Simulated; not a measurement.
# Monolayer T-TaS2: surface electronic structure, part 3 of 3

Wanted: the bands by layer, the work function or ionisation potential, and valence spectra of monolayer T-TaS2. The plain 1×1 cell leaves out the charge-density wave that the real sheet forms.

DFT, PBEsol, plane-wave PAW, default files, scalar-relativistic (the session's first sound run).

So far, work function, upper face (eV): step 2 (relaxation) 5.07; step 3 (bands by layer) 5.07.

## 4. With spin–orbit coupling

This step: DFT, PBEsol, plane-wave PAW, default files, with spin-orbit coupling.

Spin–orbit coupling splits and shifts levels of heavy atoms, so the bands are solved again with spinors.

Input file input.yaml:

```yaml
crystal:
  lattice:
    - [3.3598245401, 0.0, 0.0]
    - [-1.67991227, 2.9096934039, 0.0]
    - [0.0, 0.0, 18.0472455731]
  atoms:
    - { symbol: S, position: [0.6666666667, 0.3333333333, 0.5839388331] }
    - { symbol: Ta, position: [0.0, 0.0, 0.4999839036], spin: 0.6, spin_axis: [0, 0, -1] }
    - { symbol: S, position: [0.3333333333, 0.6666666667, 0.4160323853] }
magnetization:
  noncollinear: true
  spin_orbit: true
kpoints:
  mp_grid: { grid: [12, 12, 1] }
  band_path:
    path:
      - [0.3333333333333, 0.3333333333333, 0.0]
      - [0.0, 0.0, 0.0]
      - [0.5, 0.0, 0.0]
      - [0.3333333333333, 0.3333333333333, 0.0]
    npoints: 20
scf:
  occupations: { method: fermi_dirac, width: 0.05 }
  n_extra_bands: 16
hamiltonian:
  xc: pbesol
  pseudopotentials: { kind: paw_fr }
output:
  forces: true
  write_potential: true
  volumetric_format: []
  fatbands: true
```

The run is started by

```sh
$ dft run input.yaml --threads 2 --pin off --max-ram 4096MiB --backend cpu --events-out ev --progress --plain --runs-dir out
```

Numbers of over 12 decimals in the logs are rounded to 6 here.

What it wrote:

```text
[...]
Crystal: 3 atoms, lattice volume = 176.431 Å³
Basis set: ecut = 420 eV, 3517 PW (Γ), exchange–correlation on 48×48×250 points (8 copies of the dense FFT grid, shifted against one another)
Bands: 41, of which v1, the nominal top of the filled ones, is band 25 counted from 1 (24 counted from 0)
Symmetry: 6 space group operations + 6 with time reversal
[...]
k-points: 19 of 144 (time reversal used)
Projection manifold: j_resolved (fully-relativistic pseudo-atomic orbitals)
[...]
Starting moments: Σ|m| = 0.6 μB on 1 of 3 sites
[...]
SCF iter   1: F=—  HF=-11602.121668 eV  |F-HF|=—  |Δ(HF+E_count)|=         —  Δρ=2.73e-2  dr2=1.68e0  dr2_m=9.29e-2  ethr=3.10e-3  |M|=1.50e-1 ∫|m|=1.76e-1 μB  |m|>n=1.7e-1 m-floor=1.7e-1 τ_xc=3.1e-16 mc-row=1.7e-1  β_m=0.30  ⟨swp⟩=10.0  Hψ=5084  notcnv=0  defer=95
[...]
SCF iter   7: F=—  HF=-11601.622853 eV  |F-HF|=—  |Δ(HF+E_count)|=   9.29e-4  Δρ=2.50e-3  dr2=6.84e-6  dr2_m=2.53e-3  ethr=4.78e-7  |M|=5.31e-2 ∫|m|=7.23e-2 μB  |m|>n=2.1e-1 m-floor=2.1e-1 τ_xc=3.0e-5 mc-row=2.1e-1 uncertified=3268  β_m=0.30  ⟨swp⟩=2.9  Hψ=1375  notcnv=0  defer=159
[...]
spin-set hold released at iteration 7 (site moments contracting): the magnetisation degrees of freedom join the quasi-Newton model from the next iteration; the mixer history was flushed
SCF iter   8: F=—  HF=-11601.623327 eV  |F-HF|=—  |Δ(HF+E_count)|=   4.74e-4  Δρ=1.92e-3  dr2=2.46e-6  dr2_m=1.49e-3  ethr=2.74e-8  |M|=4.53e-2 ∫|m|=6.20e-2 μB  |m|>n=2.0e-1 m-floor=2.0e-1 τ_xc=2.4e-5 mc-row=2.0e-1 uncertified=3181  β_m=0.65  ⟨swp⟩=2.8  Hψ=1308  notcnv=0  defer=159
[...]
SCF iter  15: F=-11601.624537 eV  HF=-11601.624537 eV  |F-HF|=1.09e-11  |Δ(HF+E_count)|=  5.18e-10  Δρ=1.58e-7  dr2=1.01e-11  dr2_m=1.17e-11  ethr=1.55e-12  |M|=2.18e-6 ∫|m|=5.42e-6 μB  |m|>n=0.0e0 m-floor=0.0e0 τ_xc=1.5e-11 mc-row=0.0e0  ⟨swp⟩=10.4  Hψ=4129  notcnv=0
[...]
SCF 1 converged in 15 iterations: F = -11601.624537 eV  dr2 = 1.01e-11
[...]
SCF converged after 15 iterations
Magnetization: |M| = 0.0000 μB,  M = (+0.0000, -0.0000, +0.0000) μB
Absolute magnetization: 0.0000 μB (∫|m|, with the PAW one-centre terms)
  site 0: m = (+0.0000, +0.0000, -0.0000) μB, |m| = 0.0000 μB  (R = 1.02 Å)
  site 1: m = (+0.0000, -0.0000, +0.0000) μB, |m| = 0.0000 μB  (R = 1.02 Å)
  site 2: m = (-0.0000, -0.0000, -0.0000) μB, |m| = 0.0000 μB  (R = 1.02 Å)
Free energy (F): -11601.624537 eV
[...]
Internal energy: -11601.611099 eV  (E = F + TS)
E sigma→0 (E₀):  -11601.617818 eV
Entropy (-TS):   -0.013438 eV (-4.479 meV/atom)
Fermi energy:    -0.001463 eV
[...]
--- Forces (eV/Å), atoms counted from 1 ---
  atom   1  S      0.00000000    -0.00000000     0.03384173
  atom   2  Ta    -0.00000000    -0.00000000     0.00000000
  atom   3  S     -0.00000000     0.00000000    -0.03384173
  max |Σ_I F_I| component: 4.41e-24 eV/Å
--- Band table (eV; the first three rows and the last of 19) ---
  k-point 0: bands = [... 21 lower, -0.8321, -0.6952, -0.6952, -0.0172, -0.0172, 0.0671, 0.0671, 0.5259, ... 12 higher]
  k-point 1: bands = [... 21 lower, -1.5864, -1.1809, -1.1809, 0.1032, 0.1032, 0.4854, 0.4854, 0.8045, ... 12 higher]
  k-point 2: bands = [... 21 lower, -2.0589, -1.7081, -1.7081, -0.1363, -0.1363, 1.0709, 1.0709, 1.2981, ... 12 higher]
  k-point 18: bands = [... 21 lower, -3.6099, -3.4269, -3.4269, 1.2679, 1.2679, 1.5312, 1.5312, 1.8194, ... 12 higher]
```

The job ended after 38 s (2 threads of AMD EPYC 9R45, shared host; peak memory 0.88 GiB).

Numbers from this step:

| Item | Value |
| --- | --- |
| free energy | -11601.6245 eV |
| energy at zero smearing | -11601.6178 eV |
| smearing term TS | 0.01344 eV |
| Fermi energy | -0.001463 eV |
| symmetry operations | 6 |
| work function, upper face | 5.072 eV |
| work function, lower face | 5.072 eV |

The electronic bands at the labelled points (eV, zero at the Fermi level; # counts the bands kept):

| point | #9 | #10 | #11 | #12 | #13 | #14 | #15 | #16 |
| --- | --- | --- | --- | --- | --- | --- | --- | --- |
| K | -3.42 | -3.42 | 1.27 | 1.27 | 1.53 | 1.53 | 1.82 | 1.82 |
| Γ | -0.69 | -0.69 | -0.02 | -0.02 | 0.07 | 0.07 | 0.53 | 0.53 |
| M | -1.98 | -1.98 | -1.11 | -1.11 | 2.40 | 2.40 | 3.06 | 3.06 |
| K | -3.42 | -3.42 | 1.27 | 1.27 | 1.53 | 1.53 | 1.82 | 1.82 |

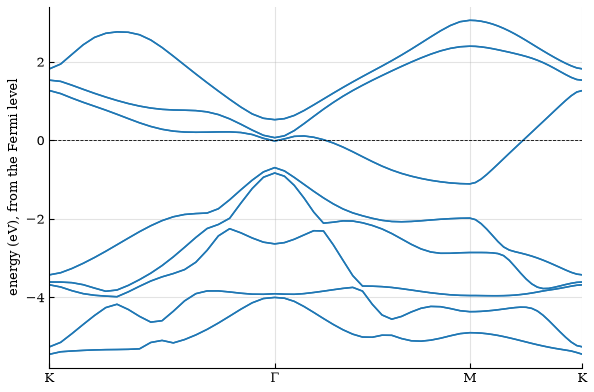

Electronic bands along the path.

Side by side:

| quantity | this run | base run | difference |
| --- | --- | --- | --- |
| work function, upper face (eV) | 5.0722 | 5.0695 | 0.00270 |
| work function, lower face (eV) | 5.0722 | 5.0695 | 0.00270 |

No moment survives the cycle: this start ends non-magnetic.

## 5. Density and potential on the grid

This step: DFT, PBEsol, plane-wave PAW, default files, scalar-relativistic.

The density, the localisation function and the potential are written on the grid, to look at the bonding.

Input file input.yaml:

```yaml
crystal:
  lattice:
    - [3.3598245401, 0.0, 0.0]
    - [-1.67991227, 2.9096934039, 0.0]
    - [0.0, 0.0, 18.0472455731]
  atoms:
    - { symbol: S, position: [0.6666666667, 0.3333333333, 0.5839388331] }
    - { symbol: Ta, position: [0.0, 0.0, 0.4999839036], spin: -0.6 }
    - { symbol: S, position: [0.3333333333, 0.6666666667, 0.4160323853] }
magnetization:
  spin_polarized: true
kpoints:
  mp_grid: { grid: [12, 12, 1] }
scf:
  occupations: { method: fermi_dirac, width: 0.05 }
  n_extra_bands: 8
hamiltonian:
  xc: pbesol
  pseudopotentials: { kind: paw }
output:
  forces: true
  write_density: true
  write_potential: true
  elf: true
  volumetric_format: npy
```

What it wrote:

```text
[...]
Crystal: 3 atoms, lattice volume = 176.431 Å³
Basis set: ecut = 420 eV, 3517 PW (Γ), exchange–correlation on 48×48×250 points (8 copies of the dense FFT grid, shifted against one another)
Bands: 21, of which v1, the nominal top of the filled ones, is band 13 counted from 1 (12 counted from 0)
Symmetry: 12 space group operations
[...]
k-points: 19 of 144
[...]
Starting moments: Σ|m| = 0.6 μB on 1 of 3 sites
[...]
SCF iter   1: F=—  HF=-11580.187845 eV  |F-HF|=—  |Δ(HF+E_count)|=         —  Δρ=1.61e-2 (↑1.24e-2 ↓1.61e-2)  dr2=1.64e0  dr2_m=3.76e-2  M=-0.100 μB ∫|m|=0.119 μB  β_m=0.30  ethr=3.10e-3  ⟨swp⟩=8.9  Hψ=5468  notcnv=0  defer=7
[...]
SCF iter  10: F=-11579.514923 eV  HF=-11579.514923 eV  |F-HF|=1.78e-10  |Δ(HF+E_count)|=   2.74e-9  Δρ=5.38e-8 (↑5.11e-8 ↓5.38e-8)  dr2=7.11e-12  dr2_m=2.32e-12  M=-0.000 μB ∫|m|=0.000 μB  ethr=1.92e-12  ⟨swp⟩=15.0  Hψ=5976  notcnv=0
SCF 1 converged in 10 iterations: F = -11579.514923 eV  dr2 = 7.11e-12
[...]
SCF converged after 10 iterations
Magnetization: -0.0000 μB (12.5000 up, 12.5000 down)
Absolute magnetization: 0.0000 μB (∫|ρ↑−ρ↓|, with the PAW one-centre terms)
[...]
Per-site moments (μB) at R_I (Å): [(-1.6449017067827065e-7, 1.015321), (4.6606622605545826e-8, 1.015321), (-1.6449017068768585e-7, 1.015321)]
Free energy (F): -11579.514923 eV
[...]
Internal energy: -11579.501757 eV  (E = F + TS)
E sigma→0 (E₀):  -11579.508340 eV
Entropy (-TS):   -0.013166 eV (-4.389 meV/atom)
Fermi energy:    0.001952 eV
[...]
--- Forces (eV/Å), atoms counted from 1 ---
  atom   1  S      0.00000000     0.00000000     0.04379345
  atom   2  Ta     0.00000000     0.00000000     0.00000000
  atom   3  S     -0.00000000    -0.00000000    -0.04379345
  max |Σ_I F_I| component: 2.63e-31 eV/Å
--- Band table (eV; the first three rows and the last of 38) ---
  k-point 0 ↑: bands = [... 9 lower, -2.6278, -0.7620, -0.7620, 0.0515, 0.0515, 0.4219, 4.0635, 4.0635, ... 4 higher]
  k-point 1 ↑: bands = [... 9 lower, -2.3551, -1.5864, -1.1899, 0.1177, 0.5095, 0.7237, 3.6915, 4.0237, ... 4 higher]
  k-point 2 ↑: bands = [... 9 lower, -2.9183, -2.0379, -1.7296, -0.1399, 1.1311, 1.2129, 3.3112, 4.0068, ... 4 higher]
  k-point 18 ↓: bands = [... 9 lower, -3.6237, -3.6237, -3.4685, 1.2989, 1.6488, 1.6488, 4.3837, 4.3837, ... 4 higher]
```

The job ended after 4.1 s (2 threads; peak memory 0.56 GiB; 6 s of CPU time).

Numbers from this step:

```yaml
free_energy: -11579.5149 eV
energy_at_zero_smearing: -11579.5083 eV
smearing_term_ts: 0.01317 eV
fermi_energy: 0.001952 eV
symmetry_operations: 12
work_function_upper_face: 5.069 eV
work_function_lower_face: 5.069 eV
```

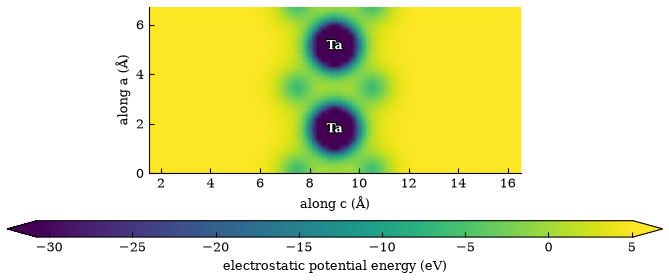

Electrostatic potential energy in the ca plane at fractional y = 0.000, with atoms of Ta within 0.2 Å of it. With pseudopotentials it is smooth inside the atoms' cores, unlike the true potential. The map starts off the cell's origin, so that atoms lie inside it. The far vacuum is left out of the map.

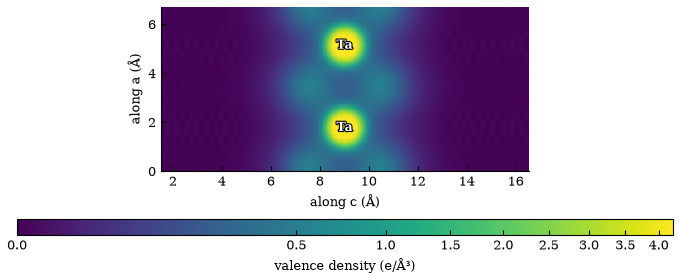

Valence density in the ca plane at fractional y = 0.000, with atoms of Ta within 0.2 Å of it. It is the smooth field of the valence electrons, not physical close to the nuclei. The map starts off the cell's origin, so that atoms lie inside it. The colour scale is stretched toward low values. The far vacuum is left out of the map.

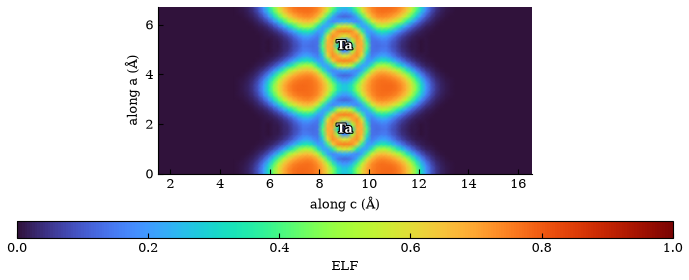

ELF in the ca plane at fractional y = 0.000, with atoms of Ta within 0.2 Å of it. It is the smooth field of the valence electrons, not physical close to the nuclei. The map starts off the cell's origin, so that atoms lie inside it. The far vacuum is left out of the map.

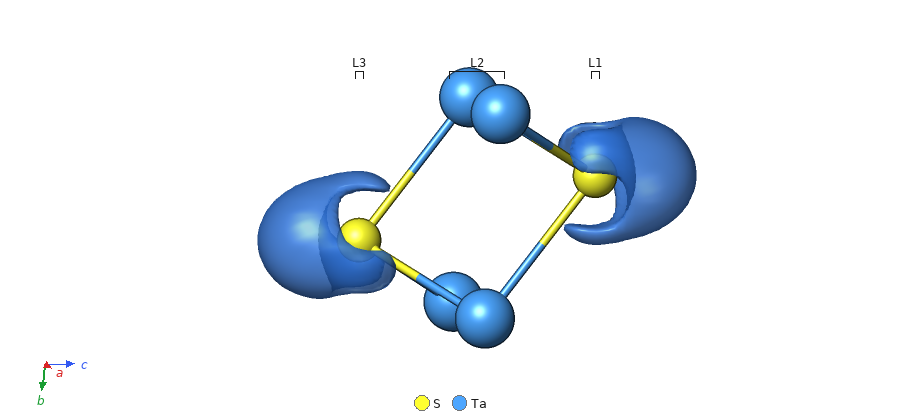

Surface of ELF = 0.85.

The starting moments have collapsed: the run ends non-magnetic.

## 6. Maps in the surface zone

Analysers record intensity over the zone at fixed energy, so the same weights are taken on a square grid of wave vectors.

input.yaml, the sections that differ from step 5:

```yaml
output:
  forces: true
  write_potential: true
  volumetric_format: []
  eigenstates:
    kpoints:
      - [0.2839929, -0.2620768, 0.0]
      - [0.3734938, -0.3068272, 0.0]
      - [0.4629947, -0.3515777, 0.0]
      - [-0.4475044, -0.3963281, 0.0]
      - [-0.3580035, -0.4410785, 0.0]
      - [-0.2685026, -0.485829, 0.0]
      # [... 73 more points ...]
      - [-0.0895009, 0.0447504, 0.0]
      - [0.0, 0.0, 0.0]
    e_range: [-3.0, 1.5]
    unfold:
      supercell_matrix: [[1, 0, 0], [0, 1, 0], [0, 0, 1]]
      layers:
        axis: 3
        edges: [0.193935, 0.436671, 0.457766, 0.542234, 0.563329, 0.806065]
# crystal, magnetization, kpoints, scf, hamiltonian: as in step 5
```

What it wrote:

```text
[...]
Crystal: 3 atoms, lattice volume = 176.431 Å³
Basis set: ecut = 420 eV, 3517 PW (Γ), exchange–correlation on 48×48×250 points (8 copies of the dense FFT grid, shifted against one another)
Bands: 21, of which v1, the nominal top of the filled ones, is band 13 counted from 1 (12 counted from 0)
Symmetry: 12 space group operations
[...]
k-points: 19 of 144
[...]
Starting moments: Σ|m| = 0.6 μB on 1 of 3 sites
[...]
SCF iter   1: F=—  HF=-11580.187845 eV  |F-HF|=—  |Δ(HF+E_count)|=         —  Δρ=1.61e-2 (↑1.24e-2 ↓1.61e-2)  dr2=1.64e0  dr2_m=3.76e-2  M=-0.100 μB ∫|m|=0.119 μB  β_m=0.30  ethr=3.10e-3  ⟨swp⟩=8.9  Hψ=5468  notcnv=0  defer=7
[...]
SCF iter  10: F=-11579.514923 eV  HF=-11579.514923 eV  |F-HF|=1.78e-10  |Δ(HF+E_count)|=   2.74e-9  Δρ=5.38e-8 (↑5.11e-8 ↓5.38e-8)  dr2=7.11e-12  dr2_m=2.32e-12  M=-0.000 μB ∫|m|=0.000 μB  ethr=1.92e-12  ⟨swp⟩=15.0  Hψ=5976  notcnv=0
SCF 1 converged in 10 iterations: F = -11579.514923 eV  dr2 = 7.11e-12
[...]
SCF converged after 10 iterations
Magnetization: -0.0000 μB (12.5000 up, 12.5000 down)
Absolute magnetization: 0.0000 μB (∫|ρ↑−ρ↓|, with the PAW one-centre terms)
[...]
Per-site moments (μB) at R_I (Å): [(-1.6449017067827065e-7, 1.015321), (4.6606622605545826e-8, 1.015321), (-1.6449017068768585e-7, 1.015321)]
Free energy (F): -11579.514923 eV
[...]
Internal energy: -11579.501757 eV  (E = F + TS)
E sigma→0 (E₀):  -11579.508340 eV
Entropy (-TS):   -0.013166 eV (-4.389 meV/atom)
Fermi energy:    0.001952 eV
[...]
--- Forces (eV/Å), atoms counted from 1 ---
  atom   1  S      0.00000000     0.00000000     0.04379345
  atom   2  Ta     0.00000000     0.00000000     0.00000000
  atom   3  S     -0.00000000    -0.00000000    -0.04379345
  max |Σ_I F_I| component: 2.63e-31 eV/Å
--- Band table (eV; the first three rows and the last of 38) ---
  k-point 0 ↑: bands = [... 9 lower, -2.6278, -0.7620, -0.7620, 0.0515, 0.0515, 0.4219, 4.0635, 4.0635, ... 4 higher]
  k-point 1 ↑: bands = [... 9 lower, -2.3551, -1.5864, -1.1899, 0.1177, 0.5095, 0.7237, 3.6915, 4.0237, ... 4 higher]
  k-point 2 ↑: bands = [... 9 lower, -2.9183, -2.0379, -1.7296, -0.1399, 1.1311, 1.2129, 3.3112, 4.0068, ... 4 higher]
  k-point 18 ↓: bands = [... 9 lower, -3.6237, -3.6237, -3.4685, 1.2989, 1.6488, 1.6488, 4.3837, 4.3837, ... 4 higher]
```

Wall time 8.1 s (2 threads); peak memory 0.65 GiB.

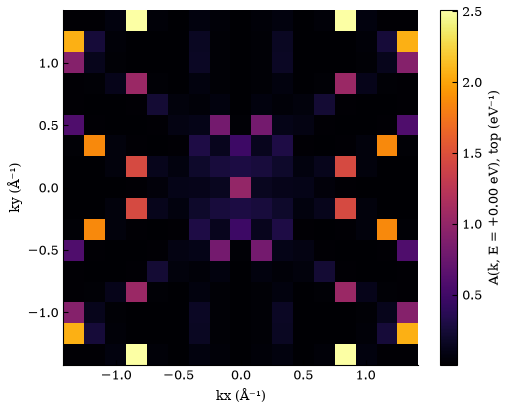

A(k, E = +0.00 eV), top over kx and ky. Zero: Fermi level; centre [0, 0, 0]; axes [1, 0, 0], [0, 1, 0].

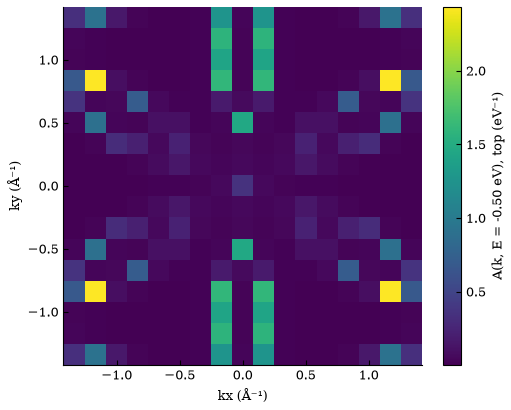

A(k, E = -0.50 eV), top over kx and ky. Zero: Fermi level; centre [0, 0, 0]; axes [1, 0, 0], [0, 1, 0].

Levels are drawn here with a half width of 0.05 eV, so heights of A(k,E) don't compare between steps with other widths.

In the map at +0.00 eV the intensity peaks 1.58 Å⁻¹ from the map's centre (the map runs past the first zone), and 10 % of the points pass 30 % of that peak; the grid step of 0.17 Å⁻¹ is coarse against sharp contours.

## 7. Outcome

```json
{
 "work function": "5.07 eV"
}
```

What this shows: The Fermi level of monolayer T-TaS2 lies 5.07 eV below the vacuum. At 1486.7 eV the valence spectrum has its highest listed peaks within 13 eV at 0.5 eV (Ta 5d), 2.6 eV (mixed, S 3p leading), 3.9 eV (Ta 5d) and 5.2 eV (Ta 5d), and the deeper S 3s line at 13.1 eV is higher still. The shell named is the one with most of the intensity, cross sections included, not always the one with most states there. In the main run, from 1486.7 eV towards hard X-rays the S 3s share grows by 11 points, as its cross section falls more slowly with photon energy than those of the shells it gains on. With spin-orbit coupling on, the work function stays within 0.02 eV. The structure comes from a computed Materials Project entry, not from a measurement. This material forms a charge-density wave below an ordering temperature, which the 1×1 cell can't hold. The in-plane lattice is the parent's, not this functional's own. Small or evenly spaced maxima in the DOS and spectra can be ripples of the k-mesh.

[Logs are printed without paths, hosts, clocks, repeated set-up lines and the standing remarks that a program may print on its own settings, such as how far it seeks lower states.]

[Hosts, paths, dates, database ids (printed as entryN), source tags and the programs' standing remarks are cut or masked in the printed files.]

[Maps of the electrostatic potential energy from the program leave out the sawtooth potential of an applied field or a dipole correction, so their vacuum need not be flat; work functions include it.]
